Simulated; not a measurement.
# BH₃O (triplet): PBE0, B3LYP, r2SCAN0 over a scan of the distance B1–H4 along a hydrogen transfer, cc-pVDZ

How well do these functionals follow the top wave-function level for BH₃O (triplet) over a scan of the distance B1–H4 along a hydrogen transfer?

Computed with an electronic-structure code, Gaussian basis. Level: cc-pVDZ, all electrons in the functionals.

Plan: PBE0, B3LYP, r2SCAN0, at 1.110 Å; 1.194 Å; 1.241 Å; 1.288 Å; 1.336 Å; 1.383 Å; 1.431 Å; 1.478 Å; 1.526 Å.

17 further runs of the same task are left out: 9 for a known fault of the program, 2 for a mislabelled method, 5 that didn't finish, 1 set aside as unsound or not needed.

## 1. What is computed

The geometry derives from fragments relaxed apart (PBE0/def2-TZVP) and kept rigid, so it is no stationary point. A hydrogen atom is moved between rigid fragments.

5 atoms, charge 0, spin multiplicity 3.

Atoms are counted from 1 here; the program's logs count them from 0.

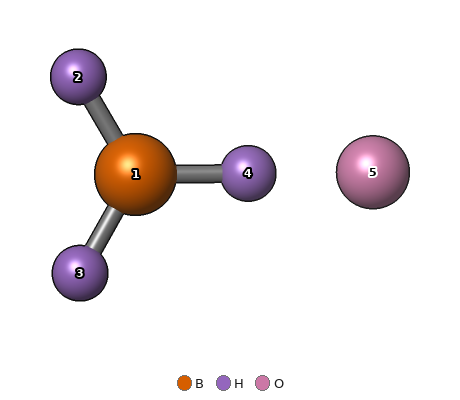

The geometry (boron orange, hydrogen purple, oxygen pink); atoms are numbered from 1 in the order of the file.

No dispersion term is added. B3LYP takes the VWN-RPA correlation.

The geometry shown and the zero of energy belong to the point 1.194 Å. The yardstick, UCCSDT(Q), and other wave-function levels (R restricted, U unrestricted, valence and pair active spaces) come from earlier runs.

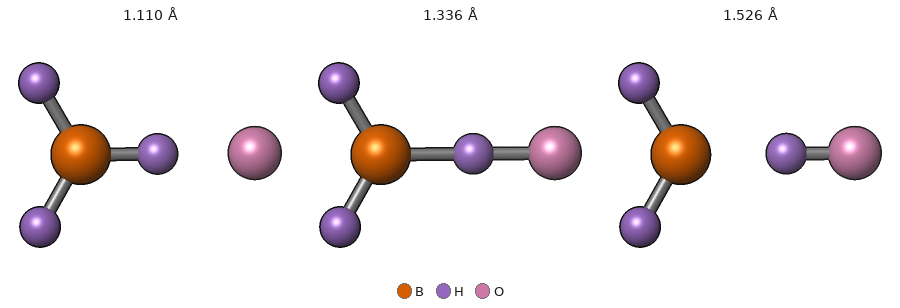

Three points of the scan; sticks are drawn by distance.

## 2. PBE0, 1.110 Å

The input, in.yaml:

```yaml
crystal:
  periodic: [false, false, false]
  atoms:
    - {symbol: B, position_ang: [-1.346453, 0.000000, 0.000000]}
    - {symbol: H, position_ang: [-1.943186, 1.033571, 0.000000]}
    - {symbol: H, position_ang: [-1.943186, -1.033571, 0.000000]}
    - {symbol: H, position_ang: [-0.236453, 0.000000, 0.000000]}
    - {symbol: O, position_ang: [1.169547, 0.000000, 0.000000]}
basis:
  gaussian: {orbitals: cc-pVDZ}
magnetization: {spin_polarized: true, initial_magnetization: 2}
hamiltonian: {xc: {name: PBE0}}
output: {orbitals: {seedname: orbitals}}
```

On the command line:

```console
> dft run in.yaml --threads 1 --pin off --events-out ev --progress --plain --max-ram 2393MiB
```

The program printed, cut to the lines that bear on the results:

```text
Functional definition: PBE0
  name "PBE0"
  cite "Adamo & Barone, J. Chem. Phys. 110, 6158 (1999) doi:10.1063/1.478522"
  cite "Perdew, Burke & Ernzerhof, Phys. Rev. Lett. 77, 3865 (1996) doi:10.1103/PhysRevLett.77.3865"
  parent pbe
[...]
463 factors; their error is unknown
[...]
mean field -2762.84156213 eV, -101.5325546871 hartree, gradient 9.7e-6 eV, S^2 2.005613; 2 other end points of the search recorded, 0 dependent functions left out
reference -2762.84158064 eV, -101.5325553673 hartree; 9, 7 occupied and 34, 36 virtual orbitals, 463 factors
Total energy: -2762.84158064 eV, -101.5325553673 hartree
```

It took 1.6 s on 1 thread of Arm Neoverse V2, shared host.

From the report: ⟨S²⟩ of the determinant 2.006 (pure triplet: 2.00).

## 3. PBE0, 1.194 Å

The input, in.yaml:

```yaml
crystal:
  periodic: [false, false, false]
  atoms:
    - {symbol: B, position_ang: [-1.349272, 0.000000, 0.000000]}
    - {symbol: H, position_ang: [-1.946006, 1.033571, 0.000000]}
    - {symbol: H, position_ang: [-1.946006, -1.033571, 0.000000]}
    - {symbol: H, position_ang: [-0.155807, 0.000000, 0.000000]}
    - {symbol: O, position_ang: [1.166728, 0.000000, 0.000000]}
basis:
  gaussian: {orbitals: cc-pVDZ}
magnetization: {spin_polarized: true, initial_magnetization: 2}
hamiltonian: {xc: {name: PBE0}}
output: {forces: true, orbitals: {seedname: orbitals}}
```

Launched as before.

The program printed:

```text
Functional definition: PBE0
  name "PBE0"
  cite "Adamo & Barone, J. Chem. Phys. 110, 6158 (1999) doi:10.1063/1.478522"
  cite "Perdew, Burke & Ernzerhof, Phys. Rev. Lett. 77, 3865 (1996) doi:10.1103/PhysRevLett.77.3865"
  parent pbe
  parameter a = 0.25
  parameter kappa = 0.804
  parameter beta = 0.06672455060314922
  exchange = (1 - a)*pbe_x(kappa = kappa, mu = beta*pi^2/3) + a*exact_x
  correlation = pbe_c(beta = beta)
388 factors; integrals over basis functions are off by at most 1.2e-3 eV
mean field evaluation 1: about -2762.4500 eV, gradient 9.7e0 eV
mean field evaluation 2: about -2762.7748 eV, gradient 7.3e0 eV
mean field evaluation 4: about -2762.9904 eV, gradient 8.4e-1 eV
mean field evaluation 8: about -2762.9940 eV, gradient 6.5e-3 eV
mean field evaluation 16: about -2762.9940 eV, gradient 8.8e-6 eV
mean field -2762.99396237 eV, -101.5381552927 hartree, gradient 5.2e-7 eV, S^2 2.006898; 2 other end points of the search recorded, 0 dependent functions left out
the calculation of the forces begins
reference -2762.99398076 eV, -101.5381559683 hartree; 9, 7 occupied and 34, 36 virtual orbitals, 388 factors
Total energy: -2762.99398076 eV, -101.5381559683 hartree
Atom 0 at    -1.349272     0.000000     0.000000 Å, force    -2.111239    -0.000000    -0.000000 eV/Å
Atom 1 at    -1.946006     1.033571     0.000000 Å, force     0.006011     0.335581     0.000000 eV/Å
Atom 2 at    -1.946006    -1.033571     0.000000 Å, force     0.006011    -0.335581     0.000000 eV/Å
Atom 3 at    -0.155807     0.000000     0.000000 Å, force     0.952447     0.000000    -0.000000 eV/Å
Atom 4 at     1.166728     0.000000     0.000000 Å, force     1.146769     0.000000     0.000000 eV/Å
Dipole moment:    -0.253860     0.000000    -0.000000 e Å
```

Run time: 1.7 s. Hardware: 1 thread of Arm Neoverse V2, shared host.

From the report: ⟨S²⟩ of the determinant 2.007 (pure triplet: 2.00).

## 4. PBE0, 1.241 Å

The input, in.yaml:

```yaml
crystal:
  periodic: [false, false, false]
  atoms:
    - {symbol: B, position_ang: [-1.350878, 0.000000, 0.000000]}
    - {symbol: H, position_ang: [-1.947612, 1.033571, 0.000000]}
    - {symbol: H, position_ang: [-1.947612, -1.033571, 0.000000]}
    - {symbol: H, position_ang: [-0.109878, 0.000000, 0.000000]}
    - {symbol: O, position_ang: [1.165122, 0.000000, 0.000000]}
basis:
  gaussian: {orbitals: cc-pVDZ}
magnetization: {spin_polarized: true, initial_magnetization: 2}
hamiltonian: {xc: {name: PBE0}}
output: {forces: true, orbitals: {seedname: orbitals}}
```

Launched as before.

The program printed:

```text
Functional definition: PBE0
  name "PBE0"
  cite "Adamo & Barone, J. Chem. Phys. 110, 6158 (1999) doi:10.1063/1.478522"
  cite "Perdew, Burke & Ernzerhof, Phys. Rev. Lett. 77, 3865 (1996) doi:10.1103/PhysRevLett.77.3865"
  parent pbe
  parameter a = 0.25
  parameter kappa = 0.804
  parameter beta = 0.06672455060314922
  exchange = (1 - a)*pbe_x(kappa = kappa, mu = beta*pi^2/3) + a*exact_x
  correlation = pbe_c(beta = beta)
388 factors; integrals over basis functions are off by at most 1.2e-3 eV
mean field evaluation 1: about -2762.4536 eV, gradient 1.0e1 eV
mean field evaluation 2: about -2762.6971 eV, gradient 9.1e0 eV
mean field evaluation 4: about -2763.0204 eV, gradient 8.1e-1 eV
mean field evaluation 8: about -2763.0241 eV, gradient 7.3e-3 eV
mean field evaluation 16: about -2763.0241 eV, gradient 1.3e-5 eV
mean field -2763.02413310 eV, -101.5392640466 hartree, gradient 4.9e-7 eV, S^2 2.007600; 1 other end points of the search recorded, 0 dependent functions left out
the calculation of the forces begins
reference -2763.02415145 eV, -101.5392647209 hartree; 9, 7 occupied and 34, 36 virtual orbitals, 388 factors
Total energy: -2763.02415145 eV, -101.5392647209 hartree
Atom 0 at    -1.350878     0.000000     0.000000 Å, force    -1.493170    -0.000000     0.000000 eV/Å
Atom 1 at    -1.947612     1.033571     0.000000 Å, force     0.038548     0.355044    -0.000000 eV/Å
Atom 2 at    -1.947612    -1.033571     0.000000 Å, force     0.038548    -0.355044    -0.000000 eV/Å
Atom 3 at    -0.109878     0.000000     0.000000 Å, force     0.373343     0.000000     0.000000 eV/Å
Atom 4 at     1.165122     0.000000     0.000000 Å, force     1.042731     0.000000    -0.000000 eV/Å
Dipole moment:    -0.287752    -0.000000     0.000000 e Å
```

It took 1.7 s on 1 thread of Arm Neoverse V2, shared host.

From the report: ⟨S²⟩ of the determinant 2.008 (pure triplet: 2.00).

From 1.194 Å: -2.9 kJ/mol.

## 5. PBE0, 1.288 Å

The input, in.yaml:

```yaml
crystal:
  periodic: [false, false, false]
  atoms:
    - {symbol: B, position_ang: [-1.352466, 0.000000, 0.000000]}
    - {symbol: H, position_ang: [-1.949200, 1.033571, 0.000000]}
    - {symbol: H, position_ang: [-1.949200, -1.033571, 0.000000]}
    - {symbol: H, position_ang: [-0.064466, 0.000000, 0.000000]}
    - {symbol: O, position_ang: [1.163534, 0.000000, 0.000000]}
basis:
  gaussian: {orbitals: cc-pVDZ}
magnetization: {spin_polarized: true, initial_magnetization: 2}
hamiltonian: {xc: {name: PBE0}}
output: {forces: true, orbitals: {seedname: orbitals}}
```

Launched as before.

The program printed:

```text
Functional definition: PBE0
  name "PBE0"
  cite "Adamo & Barone, J. Chem. Phys. 110, 6158 (1999) doi:10.1063/1.478522"
  cite "Perdew, Burke & Ernzerhof, Phys. Rev. Lett. 77, 3865 (1996) doi:10.1103/PhysRevLett.77.3865"
  parent pbe
  parameter a = 0.25
  parameter kappa = 0.804
  parameter beta = 0.06672455060314922
  exchange = (1 - a)*pbe_x(kappa = kappa, mu = beta*pi^2/3) + a*exact_x
  correlation = pbe_c(beta = beta)
388 factors; integrals over basis functions are off by at most 1.2e-3 eV
mean field evaluation 1: about -2762.4262 eV, gradient 1.1e1 eV
mean field evaluation 2: about -2762.5709 eV, gradient 1.1e1 eV
mean field evaluation 4: about -2763.0305 eV, gradient 7.5e-1 eV
mean field evaluation 8: about -2763.0341 eV, gradient 7.8e-3 eV
mean field evaluation 16: about -2763.0341 eV, gradient 1.7e-5 eV
mean field -2763.03408146 eV, -101.5396296419 hartree, gradient 4.9e-7 eV, S^2 2.008100; 1 other end points of the search recorded, 0 dependent functions left out
the calculation of the forces begins
reference -2763.03409981 eV, -101.5396303162 hartree; 9, 7 occupied and 34, 36 virtual orbitals, 388 factors
Total energy: -2763.03409981 eV, -101.5396303162 hartree
Atom 0 at    -1.352466     0.000000     0.000000 Å, force    -1.151883     0.000000    -0.000000 eV/Å
Atom 1 at    -1.949200     1.033571     0.000000 Å, force     0.068137     0.374295     0.000000 eV/Å
Atom 2 at    -1.949200    -1.033571     0.000000 Å, force     0.068137    -0.374295    -0.000000 eV/Å
Atom 3 at    -0.064466     0.000000     0.000000 Å, force     0.090317    -0.000000    -0.000000 eV/Å
Atom 4 at     1.163534     0.000000     0.000000 Å, force     0.925293    -0.000000     0.000000 eV/Å
Dipole moment:    -0.318588    -0.000000    -0.000000 e Å
```

Run time: 1.7 s. Hardware: 1 thread of Arm Neoverse V2, shared host.

From the report: ⟨S²⟩ of the determinant 2.008 (pure triplet: 2.00).

From 1.194 Å: -3.9 kJ/mol.

## 6. PBE0, 1.336 Å

The input, in.yaml:

```yaml
crystal:
  periodic: [false, false, false]
  atoms:
    - {symbol: B, position_ang: [-1.354088, 0.000000, 0.000000]}
    - {symbol: H, position_ang: [-1.950821, 1.033571, 0.000000]}
    - {symbol: H, position_ang: [-1.950821, -1.033571, 0.000000]}
    - {symbol: H, position_ang: [-0.018088, 0.000000, 0.000000]}
    - {symbol: O, position_ang: [1.161912, 0.000000, 0.000000]}
basis:
  gaussian: {orbitals: cc-pVDZ}
magnetization: {spin_polarized: true, initial_magnetization: 2}
hamiltonian: {xc: {name: PBE0}}
output: {orbitals: {seedname: orbitals}}
```

Same command.

The program printed, cut to the lines that bear on the results:

```text
Functional definition: PBE0
  name "PBE0"
  cite "Adamo & Barone, J. Chem. Phys. 110, 6158 (1999) doi:10.1063/1.478522"
  cite "Perdew, Burke & Ernzerhof, Phys. Rev. Lett. 77, 3865 (1996) doi:10.1103/PhysRevLett.77.3865"
  parent pbe
[...]
463 factors; their error is unknown
[...]
mean field -2763.03537247 eV, -101.5396770856 hartree, gradient 9.8e-6 eV, S^2 2.008255; 1 other end points of the search recorded, 0 dependent functions left out
reference -2763.03539084 eV, -101.5396777608 hartree; 9, 7 occupied and 34, 36 virtual orbitals, 463 factors
Total energy: -2763.03539084 eV, -101.5396777608 hartree
```

Run time: 1.7 s. Hardware: 1 thread of Arm Neoverse V2, shared host.

From the report: ⟨S²⟩ of the determinant 2.008 (pure triplet: 2.00).

From 1.194 Å: -4.0 kJ/mol.

## 7. PBE0, 1.383 Å

The input, in.yaml:

```yaml
crystal:
  periodic: [false, false, false]
  atoms:
    - {symbol: B, position_ang: [-1.355676, 0.000000, 0.000000]}
    - {symbol: H, position_ang: [-1.952409, 1.033571, 0.000000]}
    - {symbol: H, position_ang: [-1.952409, -1.033571, 0.000000]}
    - {symbol: H, position_ang: [0.027324, 0.000000, 0.000000]}
    - {symbol: O, position_ang: [1.160324, 0.000000, 0.000000]}
basis:
  gaussian: {orbitals: cc-pVDZ}
magnetization: {spin_polarized: true, initial_magnetization: 2}
hamiltonian: {xc: {name: PBE0}}
output: {forces: true, orbitals: {seedname: orbitals}}
```

Launched as before.

The program printed:

```text
Functional definition: PBE0
  name "PBE0"
  cite "Adamo & Barone, J. Chem. Phys. 110, 6158 (1999) doi:10.1063/1.478522"
  cite "Perdew, Burke & Ernzerhof, Phys. Rev. Lett. 77, 3865 (1996) doi:10.1103/PhysRevLett.77.3865"
  parent pbe
  parameter a = 0.25
  parameter kappa = 0.804
  parameter beta = 0.06672455060314922
  exchange = (1 - a)*pbe_x(kappa = kappa, mu = beta*pi^2/3) + a*exact_x
  correlation = pbe_c(beta = beta)
388 factors; integrals over basis functions are off by at most 1.2e-3 eV
mean field evaluation 1: about -2762.3301 eV, gradient 1.2e1 eV
mean field evaluation 2: about -2762.2748 eV, gradient 1.4e1 eV
mean field evaluation 4: about -2763.0324 eV, gradient 6.2e-1 eV
mean field evaluation 8: about -2763.0342 eV, gradient 7.4e-3 eV
mean field evaluation 16: about -2763.0342 eV, gradient 1.9e-5 eV
mean field -2763.03415684 eV, -101.5396324119 hartree, gradient 5.5e-7 eV, S^2 2.007978; 1 other end points of the search recorded, 0 dependent functions left out
the calculation of the forces begins
reference -2763.03417526 eV, -101.5396330889 hartree; 9, 7 occupied and 34, 36 virtual orbitals, 388 factors
Total energy: -2763.03417526 eV, -101.5396330889 hartree
Atom 0 at    -1.355676     0.000000     0.000000 Å, force    -1.040477     0.000000    -0.000000 eV/Å
Atom 1 at    -1.952409     1.033571     0.000000 Å, force     0.114393     0.411270    -0.000000 eV/Å
Atom 2 at    -1.952409    -1.033571     0.000000 Å, force     0.114393    -0.411270     0.000000 eV/Å
Atom 3 at     0.027324     0.000000     0.000000 Å, force    -0.056029    -0.000000     0.000000 eV/Å
Atom 4 at     1.160324     0.000000     0.000000 Å, force     0.867720    -0.000000    -0.000000 eV/Å
Dipole moment:    -0.366387    -0.000000     0.000000 e Å
```

It took 1.9 s on 1 thread of Arm Neoverse V2, shared host.

From the report: ⟨S²⟩ of the determinant 2.008 (pure triplet: 2.00).

From 1.194 Å: -3.9 kJ/mol.

Orbitals, density, ELF and potential are computed afterwards from the orbital file.

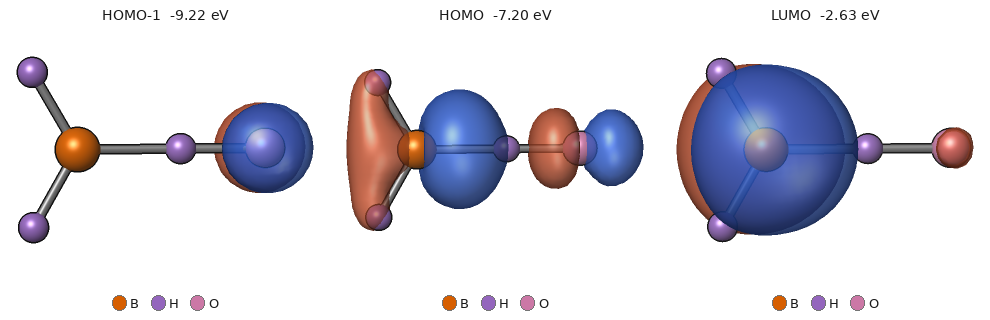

Frontier orbitals at PBE0/cc-pVDZ (alpha spin); each surface holds 70 % of the orbital's density, blue and red mark the sign.

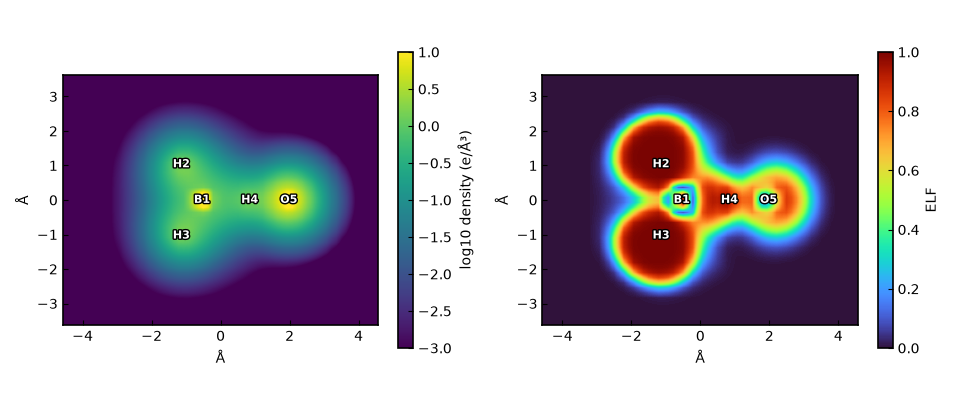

Density (left) and ELF (right) in a plane through or near 5 of the atoms.

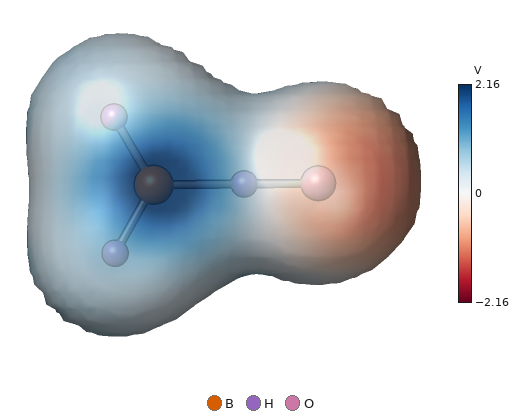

Electrostatic potential on the surface of density 0.002 e/bohr³; red is low, blue high. It runs from -1.17 V near O5 to 2.16 V near B1.

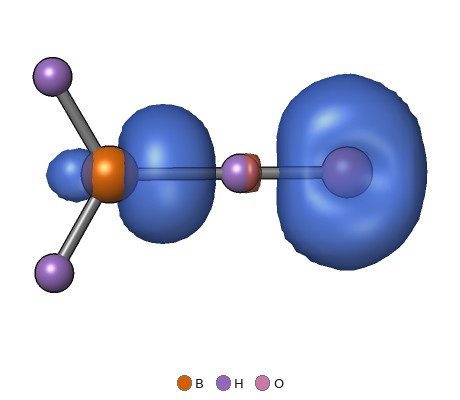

Spin density at ±0.1 e/Å³ (alpha excess blue, beta excess red).

## 8. PBE0, 1.431 Å

The input, in.yaml:

```yaml
crystal:
  periodic: [false, false, false]
  atoms:
    - {symbol: B, position_ang: [-1.357297, 0.000000, 0.000000]}
    - {symbol: H, position_ang: [-1.954031, 1.033571, 0.000000]}
    - {symbol: H, position_ang: [-1.954031, -1.033571, 0.000000]}
    - {symbol: H, position_ang: [0.073703, 0.000000, 0.000000]}
    - {symbol: O, position_ang: [1.158703, 0.000000, 0.000000]}
basis:
  gaussian: {orbitals: cc-pVDZ}
magnetization: {spin_polarized: true, initial_magnetization: 2}
hamiltonian: {xc: {name: PBE0}}
output: {orbitals: {seedname: orbitals}}
```

Launched as before.

The program printed, cut to the lines that bear on the results:

```text
Functional definition: PBE0
  name "PBE0"
  cite "Adamo & Barone, J. Chem. Phys. 110, 6158 (1999) doi:10.1063/1.478522"
  cite "Perdew, Burke & Ernzerhof, Phys. Rev. Lett. 77, 3865 (1996) doi:10.1103/PhysRevLett.77.3865"
  parent pbe
[...]
463 factors; their error is unknown
[...]
mean field -2763.02799134 eV, -101.5394058340 hartree, gradient 4.9e-6 eV, S^2 2.007310; 1 other end points of the search recorded, 0 dependent functions left out
reference -2763.02800982 eV, -101.5394065133 hartree; 9, 7 occupied and 34, 36 virtual orbitals, 463 factors
Total energy: -2763.02800982 eV, -101.5394065133 hartree
```

Run time: 1.7 s. Hardware: 1 thread of Arm Neoverse V2, shared host.

From the report: ⟨S²⟩ of the determinant 2.007 (pure triplet: 2.00).

From 1.194 Å: -3.3 kJ/mol.

Orbitals, density, ELF and potential are computed afterwards from the orbital file.

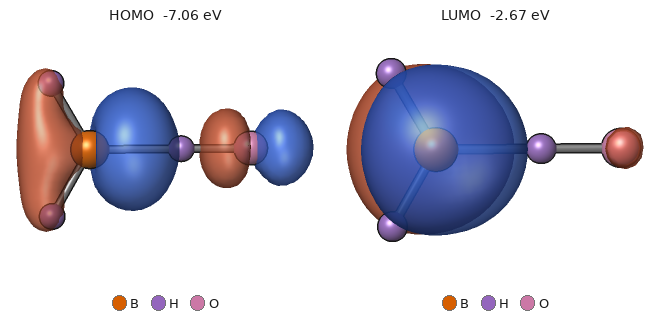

PBE0/cc-pVDZ orbitals (alpha spin) near the gap, drawn at the value that encloses 70 % of each; the two colours are the two signs.

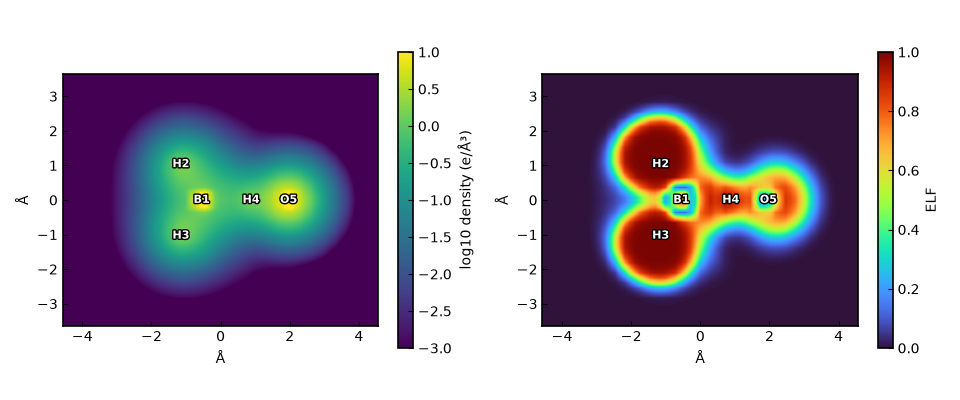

Density (left) and ELF (right) in a plane through or near 5 of the atoms.

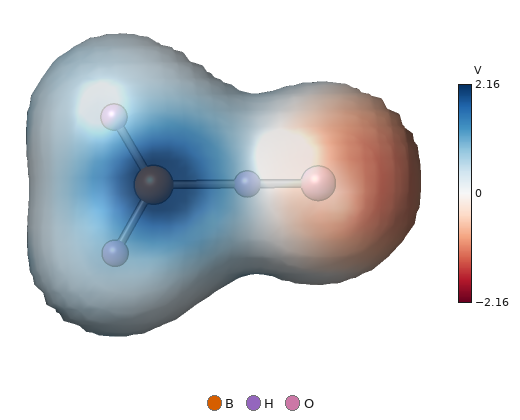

Electrostatic potential on the surface of density 0.002 e/bohr³; red is low, blue high. It runs from -1.20 V near O5 to 2.16 V near B1.

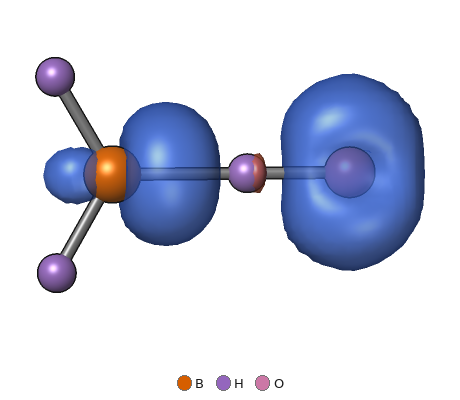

Spin density at ±0.1 e/Å³ (alpha excess blue, beta excess red).

## 9. PBE0, 1.478 Å

The input, in.yaml:

```yaml
crystal:
  periodic: [false, false, false]
  atoms:
    - {symbol: B, position_ang: [-1.358885, 0.000000, 0.000000]}
    - {symbol: H, position_ang: [-1.955619, 1.033571, 0.000000]}
    - {symbol: H, position_ang: [-1.955619, -1.033571, 0.000000]}
    - {symbol: H, position_ang: [0.119115, 0.000000, 0.000000]}
    - {symbol: O, position_ang: [1.157115, 0.000000, 0.000000]}
basis:
  gaussian: {orbitals: cc-pVDZ}
magnetization: {spin_polarized: true, initial_magnetization: 2}
hamiltonian: {xc: {name: PBE0}}
output: {forces: true, orbitals: {seedname: orbitals}}
```

Same command.

The program printed:

```text
Functional definition: PBE0
  name "PBE0"
  cite "Adamo & Barone, J. Chem. Phys. 110, 6158 (1999) doi:10.1063/1.478522"
  cite "Perdew, Burke & Ernzerhof, Phys. Rev. Lett. 77, 3865 (1996) doi:10.1103/PhysRevLett.77.3865"
  parent pbe
  parameter a = 0.25
  parameter kappa = 0.804
  parameter beta = 0.06672455060314922
  exchange = (1 - a)*pbe_x(kappa = kappa, mu = beta*pi^2/3) + a*exact_x
  correlation = pbe_c(beta = beta)
388 factors; integrals over basis functions are off by at most 1.3e-3 eV
mean field evaluation 1: about -2762.1847 eV, gradient 1.4e1 eV
mean field evaluation 2: about -2762.0279 eV, gradient 1.6e1 eV
mean field evaluation 4: about -2763.0070 eV, gradient 5.1e-1 eV
mean field evaluation 8: about -2763.0074 eV, gradient 6.1e-3 eV
mean field evaluation 16: about -2763.0074 eV, gradient 1.9e-5 eV
mean field -2763.00739039 eV, -101.5386487633 hartree, gradient 2.0e-6 eV, S^2 2.006444; 1 other end points of the search recorded, 0 dependent functions left out
the calculation of the forces begins
reference -2763.00740895 eV, -101.5386494451 hartree; 9, 7 occupied and 34, 36 virtual orbitals, 388 factors
Total energy: -2763.00740895 eV, -101.5386494451 hartree
Atom 0 at    -1.358885     0.000000     0.000000 Å, force    -1.299763     0.000000     0.000000 eV/Å
Atom 1 at    -1.955619     1.033571     0.000000 Å, force     0.137201     0.441699    -0.000000 eV/Å
Atom 2 at    -1.955619    -1.033571     0.000000 Å, force     0.137201    -0.441699    -0.000000 eV/Å
Atom 3 at     0.119115     0.000000     0.000000 Å, force    -0.722010    -0.000000     0.000000 eV/Å
Atom 4 at     1.157115     0.000000     0.000000 Å, force     1.747371    -0.000000    -0.000000 eV/Å
Dipole moment:    -0.387747     0.000000    -0.000000 e Å
```

Run time: 1.9 s. Hardware: 1 thread of Arm Neoverse V2, shared host.

From the report: ⟨S²⟩ of the determinant 2.006 (pure triplet: 2.00).

From 1.194 Å: -1.3 kJ/mol.

[end of part 1 of 3]
